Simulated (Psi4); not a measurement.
**PH3 (SMILES P): PBE0/aug-cc-pVTZ**

What is the energy change on altering one bond length of PH3 at PBE0/aug-cc-pVTZ? 

Program for the calculation: Psi4 1.11.

2 further runs of the same task are left out: 2 set aside as unsound or not needed.

**What was measured.**

From NIST CCCBDB, for the gas: dipole moment 0.58 D.

How close the calculation comes is told below.

### 1 Starting point

PH3 has 4 atoms, charge 0, and is taken as a singlet. SMILES: `P`. The coordinates come from a PBE0-D4/def2-TZVP relaxation.

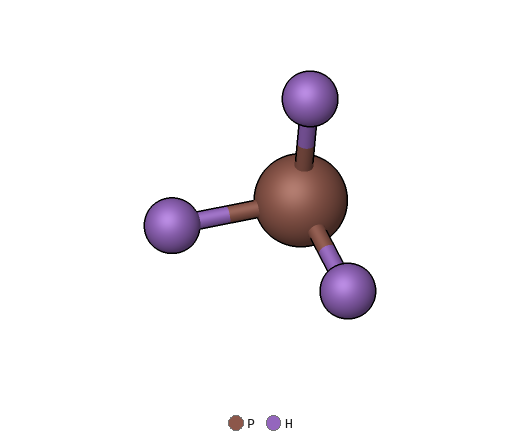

The structure, seen from a chosen angle (phosphorus brown, hydrogen purple).

### 2 Energy and gradient at PBE0/aug-cc-pVTZ

Contents of run.py:

```python
import psi4

psi4.set_memory('1600 MB')
psi4.set_num_threads(1)
psi4.core.set_output_file('output.dat', False)

molecule = psi4.geometry("""
0 1
P      0.65384524    -0.61699558    -0.62890085
H      1.19222821    -0.06425069     1.94074873
H     -1.90011962    -1.25288842    -0.10809233
H      0.05423514     1.93413469    -1.20356657
units au
symmetry c1
""")

psi4.set_options({
    'basis': 'aug-cc-pVTZ',
    'puream': True,
    'e_convergence': 1e-09,
    'd_convergence': 1e-08,
    'scf_type': 'pk',
    'dft_radial_points': 99,
    'dft_spherical_points': 590,
})

e, wfn = psi4.gradient("pbe0", molecule=molecule, return_wfn=True)
print('gradient / Eh bohr^-1')
print(e.np.round(6))
print(f'energy = {wfn.energy():.10f} Eh')
```

Started as:

```
$ python run.py
```

output.dat, cut to the lines that bear on the results:

```text
[...]
  Running in c1 symmetry.
[...]
  Nuclear repulsion =   17.542621848700300
[...]
  Multiplicity = 1
[...]
  Nalpha       = 9
  Nbeta        = 9
[...]
    Number of basis functions: 119
[...]
   @RKS iter   1:  -342.97051935365550   -2.45931e-01   2.73448e-03 ADIIS/DIIS
[...]
   @RKS iter   8:  -343.02022283351437   -5.28644e-12   2.08031e-09 DIIS
[...]
    Orbital Energies [Eh]
    ---------------------
    Doubly Occupied:
       1A    -77.232134     2A     -6.612369     3A     -4.748355
       4A     -4.748355     5A     -4.744514     6A     -0.664189
       7A     -0.396433     8A     -0.396399     9A     -0.289837
[...]
  @RKS Final Energy:  -343.02022283351437
   => Energetics <=
    Nuclear Repulsion Energy =             17.5426218487002998
    One-Electron Energy =                -508.5304779796621233
    Two-Electron Energy =                 166.2335374287087006
    DFT Exchange-Correlation Energy =     -18.2659041312612835
    Empirical Dispersion Energy =           0.0000000000000000
    VV10 Nonlocal Energy =                  0.0000000000000000
    Total Energy =                       -343.0202228335143673
[...]
 Multipole Moments:
 ------------------------------------------------------------------------------------
     Multipole            Electronic (a.u.)      Nuclear  (a.u.)        Total (a.u.)
 ------------------------------------------------------------------------------------
 L = 1.  Multiply by 2.5417464519 to convert [e a0] to [Debye]
 Dipole X            :          1.0642566           -1.2197313           -0.1554747
 Dipole Y            :         -1.0043195            1.1510724            0.1467529
 Dipole Z            :         -1.0238732            1.1733711            0.1494979
 Magnitude           :                                                    0.2608801
[...]
  -Total Gradient:
     Atom            X                  Y                   Z
    ------   -----------------  -----------------  -----------------
       1       -0.000630129717     0.000606136200     0.000582698304
       2       -0.000317472532    -0.000099126676    -0.000828828393
       3        0.000829760396     0.000334109540    -0.000072914587
       4        0.000117857635    -0.000841090869     0.000319033352
[...]
```

The script printed:

```text
gradient / Eh bohr^-1
[[-6.30e-04  6.06e-04  5.83e-04]
 [-3.17e-04 -9.90e-05 -8.29e-04]
 [ 8.30e-04  3.34e-04 -7.30e-05]
 [ 1.18e-04 -8.41e-04  3.19e-04]]
energy = -343.0202228335 Eh
```

It took 40 s on 1 thread of Intel Xeon Platinum 8259CL at 2.50GHz (Skylake/Cascade Lake), shared host; peak memory 0.9 GiB.

### 3 The distorted shape at the same level

Contents of job.json:

```json
{
 "schema_name": "qcschema_input",
 "schema_version": 1,
 "molecule": {
  "schema_name": "qcschema_molecule",
  "schema_version": 2,
  "symbols": ["P", "H", "H", "H"],
  "geometry": [0.95364651, -1.89254749, -0.34157178, 1.49202948, -1.33980259, 2.22807781, -1.60031835, -2.52844033, 0.17923674, 0.05423514, 1.93413469, -1.20356657],
  "molecular_charge": 0,
  "molecular_multiplicity": 1,
  "fix_symmetry": "c1"
 },
 "driver": "gradient",
 "model": {
  "method": "pbe0",
  "basis": "aug-cc-pVTZ"
 },
 "keywords": {
  "puream": true,
  "e_convergence": 1e-09,
  "d_convergence": 1e-08,
  "scf_type": "pk",
  "dft_radial_points": 99,
  "dft_spherical_points": 590,
  "scf_properties": ["MULLIKEN_CHARGES", "WIBERG_LOWDIN_INDICES", "QUADRUPOLE"]
 }
}
```

Started as:

```
$ psi4 --qcschema job.json -n 1 --memory 1600MB
```

stdout, cut to the lines that bear on the results:

```text
[...]
  Running in c1 symmetry.
[...]
  Nuclear repulsion =   15.569137289466799
[...]
  Multiplicity = 1
[...]
  Nalpha       = 9
  Nbeta        = 9
[...]
    Number of basis functions: 119
[...]
   @RKS iter   1:  -342.87480057529160   -3.15960e-01   2.86388e-03 DIIS/ADIIS
[...]
   @RKS iter  10:  -342.94551167018693   -4.32010e-12   3.12687e-09 DIIS
[...]
  @RKS Final Energy:  -342.94551167018693
   => Energetics <=
    Nuclear Repulsion Energy =             15.5691372894667985
    One-Electron Energy =                -504.2954665474520652
    Two-Electron Energy =                 163.9511625963012875
    DFT Exchange-Correlation Energy =     -18.1703450085029630
    Empirical Dispersion Energy =           0.0000000000000000
    VV10 Nonlocal Energy =                  0.0000000000000000
    Total Energy =                       -342.9455116701869315
[...]
 Multipole Moments:
 ------------------------------------------------------------------------------------
     Multipole            Electronic (a.u.)      Nuclear  (a.u.)        Total (a.u.)
 ------------------------------------------------------------------------------------
 L = 1.  Multiply by 2.5417464519 to convert [e a0] to [Debye]
 Dipole X            :          1.2660760           -1.3595593           -0.0934833
 Dipole Y            :         -1.9292477            1.7459926           -0.1832551
 Dipole Z            :         -0.7919850            1.0393602            0.2473752
 Magnitude           :                                                    0.3217391
 L = 2.  Multiply by 1.3450342976 to convert [e a0^2] to [Debye ang]
 Quadrupole XX       :        -19.1115479            7.2521566          -11.8593912
 Quadrupole XY       :          1.5486275           -1.0457586            0.5028689
[...]
  -Total Gradient:
     Atom            X                  Y                   Z
    ------   -----------------  -----------------  -----------------
       1        0.010508829018    -0.058608156417     0.018118547617
       2        0.001131150142    -0.002483752135    -0.001259342347
       3        0.001967583898    -0.002167635161    -0.000710488665
       4       -0.013607484060     0.063259630960    -0.016148886833
[...]
```

The result, in JSON:

```text
{
 "driver": "gradient",
 "model": {
  "method": "pbe0",
  "basis": "aug-cc-pVTZ"
 },
 "success": true,
 "return_result": [0.0105088290183704, -0.058608156417463315, 0.018118547617207423, 0.001131150141997779, -0.0024837521352511667, -0.0012593423474099863, 0.001967583897893699, -0.002167635160516976, -0.0007104886651849371, -0.013607484059553887, 0.06325963096014975, -0.016148886833098],
 "properties": {
  "calcinfo_nbasis": 119,
  "calcinfo_nmo": 119,
  "calcinfo_nalpha": 9,
  "calcinfo_nbeta": 9,
  "calcinfo_natom": 4,
  "nuclear_repulsion_energy": 15.569137289466799,
  "return_energy": -342.94551167018693,
  "return_gradient": [0.0105088290183704, -0.058608156417463315, 0.018118547617207423, 0.001131150141997779, -0.0024837521352511667, -0.0012593423474099863, 0.001967583897893699, -0.002167635160516976, -0.0007104886651849371, -0.013607484059553887, 0.06325963096014975, -0.016148886833098],
  "scf_one_electron_energy": -504.29546654745207,
  "scf_two_electron_energy": 163.9511625963013,
  "scf_xc_energy": -18.170345008502963,
  "scf_dipole_moment": [-0.09348327290036407, -0.18325510645573373, 0.24737519493935045],
  "scf_total_energy": -342.94551167018693,
  "scf_total_gradient": [0.0105088290183704, -0.058608156417463315, 0.018118547617207423, 0.001131150141997779, -0.0024837521352511667, -0.0012593423474099863, 0.001967583897893699, -0.002167635160516976, -0.0007104886651849371, -0.013607484059553887, 0.06325963096014975, -0.016148886833098],
  "scf_iterations": 10
 }
}
```

Run time: 45 s. Hardware: 1 thread of Intel Xeon Platinum 8259CL at 2.50GHz (Skylake/Cascade Lake), shared host; peak memory 0.9 GiB.

### 4 Results

Level: PBE0/aug-cc-pVTZ.

| quantity | value |
| --- | --- |
| first shape: total energy | -343.02022 Eh |
| first shape: dipole moment | 0.66 D |
| first shape: HOMO energy | -7.89 eV |
| first shape: LUMO energy | -0.18 eV |
| first shape: HOMO–LUMO gap | 7.71 eV |
| first shape: largest force on an atom | 0.054 eV/Å |
| distorted shape: total energy | -342.94551 Eh |
| distorted shape: dipole moment | 0.82 D |
| distorted shape: HOMO energy | -7.91 eV |
| distorted shape: LUMO energy | -2.29 eV |
| distorted shape: HOMO–LUMO gap | 5.62 eV |
| distorted shape: largest force on an atom | 3.429 eV/Å |
| energy change with the P1–H4 bond stretched from 1.420 to 2.130 Å | 2.033 eV |

In words: With the P1–H4 bond stretched from 1.420 to 2.130 Å the energy rises by 2.03 eV (196 kJ/mol). The measured dipole moment is 0.58 D (NIST CCCBDB); the computed value is 0.08 D (14 %) too high.
